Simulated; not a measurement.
# How RbScS2 absorbs and reflects light, part 2 of 2

Aim: the dielectric function of RbScS2, and the optical constants that follow from it.

DFT, PBE, plane-wave PAW, default files, scalar-relativistic, independent-particle optical response without local fields.

So far. Step 2 (Ground state and bands): There is a gap, 1.73 eV on the path, so no carriers' term is needed. The cell is left with a pressure of 1.4 GPa and forces up to 0.02 eV/Å, as it stands unrelaxed at this level.

**3. Spectrum**

With the density converged, the vertical transitions are summed over the zone.

This step: DFT, PBE, plane-wave PAW, default files, scalar-relativistic, independent-particle optical response without local fields.

The input, input.yaml:

```yaml
crystal:
  lattice:
    - [1.91495, 1.105596898, 7.552]
    - [-1.91495, 1.105596898, 7.552]
    - [0.0, -2.211193796, 7.552]
  atoms:
    - { symbol: Rb, position: [0.0, 0.0, 0.0] }
    - { symbol: Sc, position: [0.5, 0.5, 0.5] }
    - { symbol: S, position: [0.77189, 0.77189, 0.77189] }
    - { symbol: S, position: [0.22811, 0.22811, 0.22811] }
kpoints:
  mp_grid: { grid: [7, 7, 7] }
scf:
  occupations: { method: fixed }
hamiltonian:
  xc: pbe
  pseudopotentials: { kind: paw }
output:
  optics:
    e_range: [0, 22]
    de: 0.05
    sigma: 0.15
    nscf_kmesh: { grid: [10, 10, 10] }
    bands: { spectra_wanted_up_to: 22 }
```

On the command line:

```bash
dft run input.yaml --threads 4 --pin off --max-ram 8192MiB --backend cpu --events-out ev --progress --plain --runs-dir out
```

Numbers of over 12 decimals in the logs are rounded to 6 here.

Log:

```text
[...]
Crystal: 4 atoms, lattice volume = 95.933 Å³
Basis set: ecut = 420 eV, 1885 PW (Γ), FFT grids on a1−a3, a2−a3, a3
Bands: 20, of which v1, the nominal top of the filled ones, is band 16 counted from 1 (15 counted from 0)
Symmetry: 12 space group operations
[...]
k-points: 44 of 343
[...]
SCF iter   1: F=—  HF=-7214.184009 eV  |F-HF|=—  |Δ(HF+E_count)|=         —  Δρ=7.65e-4  dr2=9.20e-4  ethr=1.77e-3  ⟨swp⟩=4.9  Hψ=4011  notcnv=0  defer=61
[...]
SCF iter   8: F=-7214.183773 eV  HF=-7214.183773 eV  |F-HF|=2.73e-12  |Δ(HF+E_count)|=  1.86e-10  Δρ=7.46e-8  dr2=5.32e-12  ethr=1.00e-12  ⟨swp⟩=4.3  Hψ=4141  notcnv=0
SCF 1 converged in 8 iterations: F = -7214.183773 eV  dr2 = 5.32e-12
[...]
NSCF: frozen V_eff on 116 k-points
[...]
output.optics: what the bands over the 66 summed would add to eps1, eps2 and the energy-loss function is held between a lower and an upper bound (6 Lanczos steps). eps1, eps2 and their loss function (loss_summed_bands) are given on every row as the summed bands alone make them. Along an axis, on a row where the two bounds hold the loss function to about 1 % of the greater of itself and 0.5 % of |1/eps|, its cell (loss_completed) is given, with the completed eps1 and eps2 that it is formed of (a cell that is left empty reads nan in the table and null in the record). The two bounds hold it so along every axis on all 441 rows up to 22.000 eV. [rest of the remark cut]
SCF converged after 8 iterations
Free energy (F): -7214.183773 eV
[...]
Internal energy: -7214.183773 eV  (E = F + TS)
E sigma→0 (E₀):  -7214.183773 eV
Fermi energy:    6.461890 eV
[...]
--- Band table (eV; the first three rows and the last of 44) ---
  k-point 0: bands = [... 12 lower, 4.7173, 6.1170, 6.4619, 6.4619, 8.9445, 8.9445, 9.0390, 10.0625]
  k-point 1: bands = [... 12 lower, 4.7666, 5.5566, 6.1254, 6.1597, 8.9041, 9.2695, 9.3600, 10.3850]
  k-point 2: bands = [... 12 lower, 4.4846, 4.8720, 5.6675, 5.8343, 8.6893, 9.6912, 9.8487, 10.3867]
  k-point 43: bands = [... 12 lower, 4.7857, 5.6546, 5.7685, 6.1216, 8.8538, 9.2672, 9.6611, 10.2765]
```

It took 32 s on 4 threads of Intel Xeon Platinum 8488C (Sapphire Rapids), shared host; peak memory 2 GiB; 2.1 min of CPU time.

Read-outs, printed or worked out from the files:

```
electronic dielectric constant ε∞, mean over x, y and z (by symmetry where fewer were run)                                                          : 6.375
absorption onset, first axis (α over 10⁴ cm⁻¹, or the direct gap if that lies higher)                                                               : 2.483 eV
main peak of Im epsilon, first axis                                                                                                                 : 2.935 eV
photocurrent from vertical transitions in a film 500 nm thick on a perfect mirror (two passes), AM1.5G, no front reflection, all carriers collected : 6.413 mA/cm²
least direct gap on the mesh                                                                                                                        : 2.483 eV
bands summed                                                                                                                                        : 66
spectra valid up to                                                                                                                                 : 29.32 eV
program's estimate of the k-sum error in Im epsilon                                                                                                 : 0.15 %
electrons in the f-sum                                                                                                                              : 25.78
```

The Im ε has structure finer than the step of the table below, so its rows give means over 1 eV, whole bins alone (the curve runs from 0 to 22 eV). Peaks (eV: height): E ∥ x or y 3.0: 11.1, 4.7: 8.44, 7.5: 5.18; E ∥ z 4.8: 9.06, 7.6: 7.20, 18.5: 2.04.

The Im ε by photon energy; means over each step:

| photon energy (eV) | E ∥ x or y | E ∥ z |
| --- | --- | --- |
| 1 | 0 | 0 |
| 2 | 0.141 | 0.0310 |
| 3 | 7.66 | 3.40 |
| 4 | 4.91 | 3.83 |
| 5 | 7.31 | 6.90 |
| 6 | 5.41 | 4.89 |
| 7 | 2.93 | 5.15 |
| 8 | 3.42 | 5.83 |
| 9 | 3.07 | 3.05 |
| 10 | 2.67 | 2.70 |
| 11 | 2.23 | 2.32 |
| 12 | 2.01 | 1.92 |
| 13 | 1.67 | 1.36 |
| 14 | 1.41 | 1.01 |
| 15 | 1.75 | 0.963 |
| 16 | 1.37 | 0.721 |
| 17 | 1.22 | 1.21 |
| 18 | 1.19 | 1.47 |
| 19 | 0.771 | 1.36 |
| 20 | 0.490 | 0.620 |
| 21 | 0.507 | 0.610 |

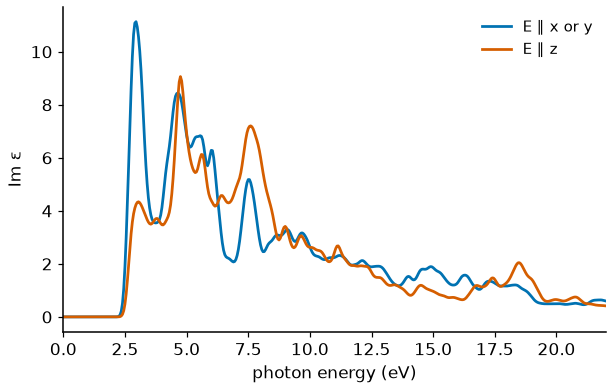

Im ε, plotted against photon energy.

The Re ε by photon energy:

| photon energy (eV) | E ∥ x or y | E ∥ z |
| --- | --- | --- |
| 0 | 6.67 | 5.79 |
| 2 | 8.78 | 6.95 |
| 4 | 6.68 | 6.48 |
| 6 | 0.261 | 2.08 |
| 8 | -0.142 | -0.922 |
| 10 | -0.115 | -0.218 |
| 12 | 0.351 | -0.211 |
| 14 | 0.506 | 0.0103 |
| 16 | 0.358 | 0.510 |
| 18 | 0.0424 | 0.792 |
| 20 | 0.144 | 0.0199 |
| 22 | 0.235 | 0.185 |

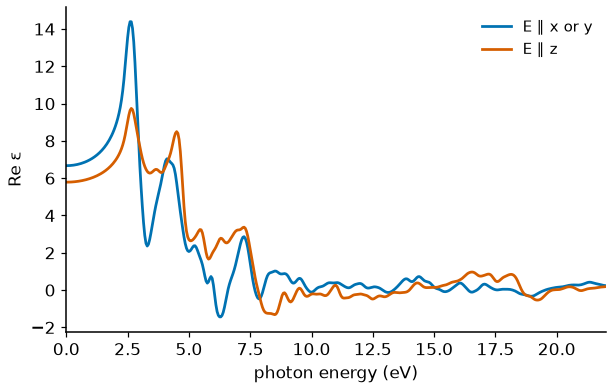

Re ε against photon energy.

The loss function −Im 1/ε at q → 0 has structure finer than the step of the table below, so its rows give means over 1 eV, whole bins alone (the curve runs from 0 to 22 eV). Peaks (eV: height): E ∥ x or y 6.6: 0.441, 13.5: 0.816, 19.6: 2.03; E ∥ z 14.1: 1.21, 15.5: 1.15, 19.7: 1.66, 21.6: 2.09.

The loss function −Im 1/ε at q → 0 by energy loss; means over each step:

| energy loss (eV) | E ∥ x or y | E ∥ z |
| --- | --- | --- |
| 1 | 0 | 0 |
| 2 | 8.8e-4 | 4.1e-4 |
| 3 | 0.0764 | 0.0488 |
| 4 | 0.0842 | 0.0617 |
| 5 | 0.121 | 0.111 |
| 6 | 0.189 | 0.166 |
| 7 | 0.287 | 0.146 |
| 8 | 0.298 | 0.170 |
| 9 | 0.308 | 0.320 |
| 10 | 0.378 | 0.369 |
| 11 | 0.439 | 0.427 |
| 12 | 0.492 | 0.509 |
| 13 | 0.611 | 0.711 |
| 14 | 0.631 | 0.963 |
| 15 | 0.560 | 1.01 |
| 16 | 0.718 | 0.865 |
| 17 | 0.811 | 0.566 |
| 18 | 0.841 | 0.573 |
| 19 | 1.29 | 0.707 |
| 20 | 1.88 | 1.56 |
| 21 | 1.42 | 1.65 |

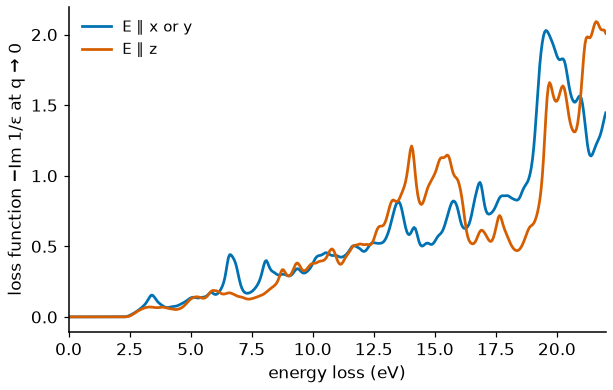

Loss function −Im 1/ε at q → 0, plotted against energy loss.

The reflectivity at normal incidence has structure finer than the step of the table below, so its rows give means over 1 eV, whole bins alone (the curve runs from 0 to 22 eV). Peaks (eV: height): E ∥ x or y 2.9: 38.4, 4.8: 33.5, 6.2: 38.2, 7.8: 30.3, 9.9: 24.0, 13.1: 20.6, 19.1: 30.2; E ∥ z 2.8: 27.5, 4.8: 34.3, 8.1: 37.8, 12.5: 26.7, 14.7: 14.5, 19.4: 33.9, 21.1: 20.0.

The reflectivity at normal incidence by photon energy; means over each step:

| photon energy (eV) | E ∥ x or y (%) | E ∥ z (%) |
| --- | --- | --- |
| 1 | 20.5 | 17.7 |
| 2 | 25.4 | 20.7 |
| 3 | 33.8 | 25.4 |
| 4 | 24.8 | 24.0 |
| 5 | 31.6 | 29.7 |
| 6 | 34.1 | 23.9 |
| 7 | 17.4 | 24.3 |
| 8 | 23.4 | 36.1 |
| 9 | 19.9 | 28.5 |
| 10 | 21.5 | 24.8 |
| 11 | 17.9 | 23.1 |
| 12 | 17.6 | 23.8 |
| 13 | 18.6 | 23.4 |
| 14 | 11.0 | 15.8 |
| 15 | 16.7 | 13.1 |
| 16 | 15.5 | 5.80 |
| 17 | 15.5 | 7.24 |
| 18 | 17.5 | 10.3 |
| 19 | 25.9 | 26.8 |
| 20 | 14.5 | 18.7 |
| 21 | 8.34 | 16.5 |

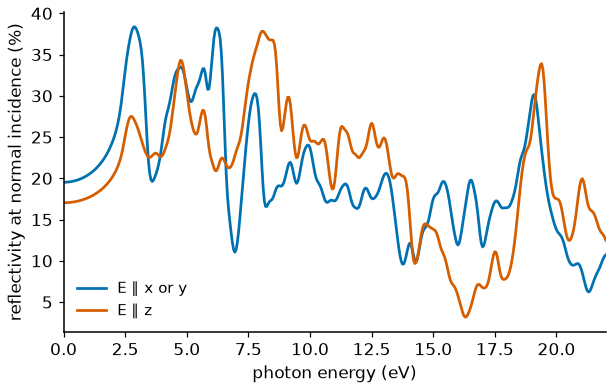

Reflectivity at normal incidence against photon energy.

Values under 1 per cm are given as 1. Table of absorption coefficient by photon energy:

| photon energy (eV) | E ∥ x or y (1/cm) | E ∥ z (1/cm) |
| --- | --- | --- |
| 0.00 | 1 | 1 |
| 2.00 | 1 | 1 |
| 4.00 | 3.1e5 | 2.7e5 |
| 6.00 | 1.1e6 | 7.2e5 |
| 8.00 | 9.7e5 | 1.5e6 |
| 10.00 | 1.2e6 | 1.2e6 |
| 12.00 | 1.1e6 | 1.3e6 |
| 14.00 | 1.1e6 | 9.2e5 |
| 16.00 | 1.1e6 | 6.7e5 |
| 18.00 | 1.4e6 | 1.1e6 |
| 20.00 | 8.8e5 | 1.1e6 |
| 22.00 | 1.0e6 | 8.2e5 |

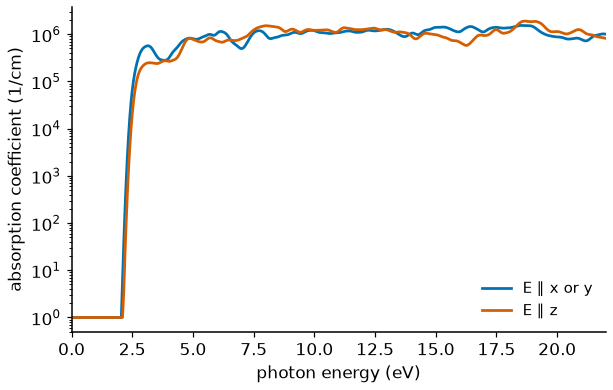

Absorption coefficient, plotted against photon energy.

At chosen wavelengths:

| wavelength (nm) | n xy | k xy | R (%) xy | 1/α xy | n z | k z | R (%) z | 1/α z |
| --- | --- | --- | --- | --- | --- | --- | --- | --- |
| 1550 | 2.62 | 0.000 | 20.1 | over 1 mm | 2.43 | 0.000 | 17.4 | over 1 mm |
| 1064 | 2.68 | 0.000 | 20.8 | over 1 mm | 2.47 | 0.000 | 17.9 | over 1 mm |
| 800 | 2.77 | 0.000 | 22.0 | over 1 mm | 2.52 | 0.000 | 18.7 | over 1 mm |
| 633 | 2.94 | 0.000 | 24.2 | over 1 mm | 2.62 | 0.000 | 20.1 | over 1 mm |
| 365 | 2.05 | 1.234 | 24.3 | 24 nm | 2.60 | 0.706 | 22.7 | 41 nm |
| 308 | 2.73 | 0.793 | 24.9 | 31 nm | 2.64 | 0.656 | 22.9 | 37 nm |
| 193 | 1.03 | 1.454 | 34.0 | 11 nm | 1.99 | 1.149 | 22.4 | 13 nm |

Rows near the edge hang on the gap, which this functional as a rule makes too small, and phonon-assisted absorption is left out.

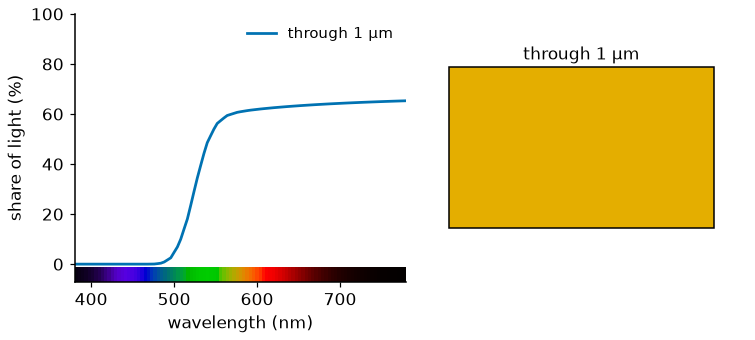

Light through 1 µm across the visible range, with the colour that it makes of daylight (sRGB).

Through 1 µm of it, D65 light comes out yellow (x = 0.493, y = 0.496; 46 % transmitted). A larger true gap would move the edge to shorter wavelengths and change the colour.

At 1064 nm the birefringence n(z) − n(x) is -0.210: the crystal is uniaxial negative at this level.

The f-sum over the summed bands holds 25.8 of the cell's 32 electrons outside the frozen cores, 12 of which lie in bands more than 12 eV below the Fermi level, whose transitions come at higher energies. Up to 22 eV the strength has a mean oscillator energy of 7.1 eV, well above the main peak, so higher transitions carry much of it.

**4. Static response with local fields**

Perturbation theory gives the static response with local fields and the functional's kernel, and it needs no empty bands.

This step: DFT, PBE, plane-wave PAW, default files, scalar-relativistic, static field response by perturbation theory with local fields.

Edit input.yaml of step 3 so:

```diff
@@ -17,8 +17,2 @@
   pseudopotentials: { kind: paw }
-output:
-  optics:
-    e_range: [0, 22]
-    de: 0.05
-    sigma: 0.15
-    nscf_kmesh: { grid: [10, 10, 10] }
-    bands: { spectra_wanted_up_to: 22 }
+dielectric: {}
```

Log:

```text
[...]
Crystal: 4 atoms, lattice volume = 95.933 Å³
Basis set: ecut = 420 eV, 1885 PW (Γ), exchange–correlation on 108×108×108 points (8 copies of the dense FFT grid, shifted against one another)
Bands: 20, of which v1, the nominal top of the filled ones, is band 16 counted from 1 (15 counted from 0)
Symmetry: 12 space group operations
k-points: 100 of 343 (irreducible under 2 space group operations, time reversal used)
[...]
SCF iter   1: F=—  HF=-7214.183955 eV  |F-HF|=—  |Δ(HF+E_count)|=         —  Δρ=7.59e-4  dr2=8.98e-4  ethr=1.77e-3  ⟨swp⟩=4.9  Hψ=9137  notcnv=0  defer=137
[...]
SCF iter   8: F=-7214.183721 eV  HF=-7214.183721 eV  |F-HF|=5.46e-12  |Δ(HF+E_count)|=  2.76e-10  Δρ=9.18e-8  dr2=9.47e-12  ethr=1.00e-12  ⟨swp⟩=5.3  Hψ=8065  notcnv=0
SCF 1 converged in 8 iterations: F = -7214.183721 eV  dr2 = 9.47e-12
[...]
DFPT response loops at Γ: preconditioner auto → Resta (q_TF=auto, 2.272 Å⁻¹)  ε∞=5.8 (no band partly filled); β = 1.00, the filter's whole step (`scf.mixing.beta` (0.50) is not read by the response loops at its default; to damp them type it under 1.00, their step now; it binds the ground state too); Broyden in place of MSR1
── the response to a field inside a basis, on 10×10×10 k-points: an SCF that follows is theirs, and a resumed run solves both again ──
Bands: 17, of which v1, the nominal top of the filled ones, is band 16 counted from 1 (15 counted from 0)
k-points: 110 of 1000
[...]
Eigensolver: Dense (110 Hₖ)
SCF iter   1: F=—  HF=-7214.179107 eV  |F-HF|=—  |Δ(HF+E_count)|=         —  Δρ=7.96e-5  dr2=2.39e-6  ethr=1.00e-1
[...]
SCF iter   3: F=-7214.179109 eV  HF=-7214.179109 eV  |F-HF|=1.69e-8  |Δ(HF+E_count)|=   6.68e-7  Δρ=1.09e-5  dr2=7.16e-8  ethr=1.34e-9
SCF 1 converged in 3 iterations: F = -7214.179109 eV  dr2 = 7.16e-8
[...]
SCF converged after 8 iterations
Free energy (F): -7214.183721 eV
[...]
Internal energy: -7214.183721 eV  (E = F + TS)
E sigma→0 (E₀):  -7214.183721 eV
Fermi energy:    6.461897 eV
[...]
--- Band table (eV; the first three rows and the last of 100) ---
  k-point 0: bands = [... 12 lower, 4.7173, 6.1170, 6.4619, 6.4619, 8.9445, 8.9445, 9.0390, 10.0625]
  k-point 1: bands = [... 12 lower, 4.7666, 5.5566, 6.1254, 6.1597, 8.9041, 9.2695, 9.3600, 10.3850]
  k-point 2: bands = [... 12 lower, 4.4846, 4.8720, 5.6675, 5.8343, 8.6893, 9.6912, 9.8487, 10.3867]
  k-point 99: bands = [... 12 lower, 4.7857, 5.6546, 5.7685, 6.1216, 8.8538, 9.2672, 9.6611, 10.2765]
--- Dielectric response (ions clamped): 3 representative field directions + reference, inside a basis on a mesh of 1000 k-points (Σ response iterations 15) ---
  ε∞ (high-frequency dielectric tensor):
        6.207819     0.000000     0.000000
       -0.000000     6.207819    -0.000000
        0.000000    -0.000000     4.578188
  Born effective charges Z* (e; rows j = field, columns β = displacement):
    site 0:
         1.02525   -0.00000   -0.00000
         0.00000    1.02525    0.00000
         0.00000    0.00000    2.04905
    site 1:
         4.46943    0.00000   -0.00000
        -0.00000    4.46943   -0.00000
         0.00000   -0.00000    1.58897
    site 2:
        -2.74734    0.00000    0.00000
        -0.00000   -2.74734   -0.00000
        -0.00000   -0.00000   -1.81901
    site 3:
        -2.74734    0.00000   -0.00000
        -0.00000   -2.74734   -0.00000
         0.00000   -0.00000   -1.81901
  Z* charge neutrality: 1.271e-3 e pre-enforcement
  solved inside a basis spanned on kpoints, on 10×10×10 k-points, its susceptibility summed on 12×12×12: ε∞ is read to err by 2.2e-2, Z* by 2.5e-2 e (field_mesh: kpoints solves on kpoints); Z* is corrected for what the basis lacks
```

Elapsed: 41 s, on 4 threads; peak memory 1.3 GiB; 2.5 min of CPU time.

Numbers from this step:

| Quantity | Value |
| --- | --- |
| electronic dielectric constant ε∞, mean over x, y and z (by symmetry where fewer were run) | 5.665 |

ε∞ with local fields:

```
6.21 0.00 0.00
0.00 6.21 0.00
0.00 0.00 4.58
```

Diagonal elements. Born, by row:

| atom | Z*xx (e) | Z*yy (e) | Z*zz (e) |
| --- | --- | --- | --- |
| Rb1 | 1.025 | 1.025 | 2.049 |
| Sc2 | 4.469 | 4.469 | 1.589 |
| S3 | -2.747 | -2.747 | -1.819 |
| S4 | -2.747 | -2.747 | -1.819 |

Mean Born charges are Rb +1.37, Sc +3.51 and S -2.44, against formal valences of +1, +3 and -2. They are far from isotropic: Sc has +4.47, +4.47 and +1.59 along x, y and z.

**5. Outcome**

| Quantity | Value |
| --- | --- |
| gap on the path | 1.73 eV |
| least direct gap on the path | 2.48 eV |
| electronic dielectric constant ε∞, mean over x, y and z (by symmetry where fewer were run) (independent particles) | 6.38 |
| absorption onset, first axis (α over 10⁴ cm⁻¹, or the direct gap if that lies higher) | 2.48 eV |
| main peak of Im epsilon, first axis | 2.94 eV |
| photocurrent from vertical transitions in a film 500 nm thick on a perfect mirror (two passes), AM1.5G, no front reflection, all carriers collected | 6.41 mA/cm² |
| electronic dielectric constant ε∞, mean over x, y and z (by symmetry where fewer were run) (static response with local fields) | 5.66 |

In words: At this level (PBE, independent particles) RbScS2 has a mean ε∞ = 6.38 (5.66 with local fields) and n = 2.62 at 1550 nm (E ∥ x); absorption sets in near 2.5 eV, and Im ε peaks at 2.9 eV (E ∥ x). The gap is indirect (1.73 eV), so absorption without phonons can begin only at the direct gap of 2.48 eV. Lines 0.15 eV wide carry a tail of absorption under the direct gap, past the threshold already at 2.36 eV. Absorption passes 10⁴ cm⁻¹ from the direct gap on, 2.48 eV, inside the visible range. Distinct maxima of Im ε, read by a parabola through the highest points, lie at 2.94 eV (11), 4.64 eV (8.4), 6.02 eV (6.3) and 7.52 eV (5.2) for E ∥ x or y. The f-sum over the summed bands holds 25.8 of the cell's 32 electrons outside the frozen cores, 12 of which lie in bands more than 12 eV below the Fermi level, whose transitions come at higher energies. Up to 22 eV the strength has a mean oscillator energy of 7.1 eV, well above the main peak, so higher transitions carry much of it. Through 1 µm of it, D65 light comes out yellow (x = 0.493, y = 0.496; 46 % transmitted). A larger true gap would move the edge to shorter wavelengths and change the colour. At 1064 nm the birefringence n(z) − n(x) is -0.210: the crystal is uniaxial negative at this level. In the base spectrum excitons and phonon-assisted transitions are missing, and so are local fields; PBE gaps are as a rule too small, which pulls the onset down and ε∞ up. In the base run ε includes the program's bounded estimate of what the bands above those summed add.

[Logs are printed without paths, hosts, clocks, repeated set-up lines and the standing remarks that a program may print on its own settings, such as how far it seeks lower states.]

[Hosts, paths, dates, database ids (printed as entryN), source tags and the programs' standing remarks are cut or masked in the printed files.]
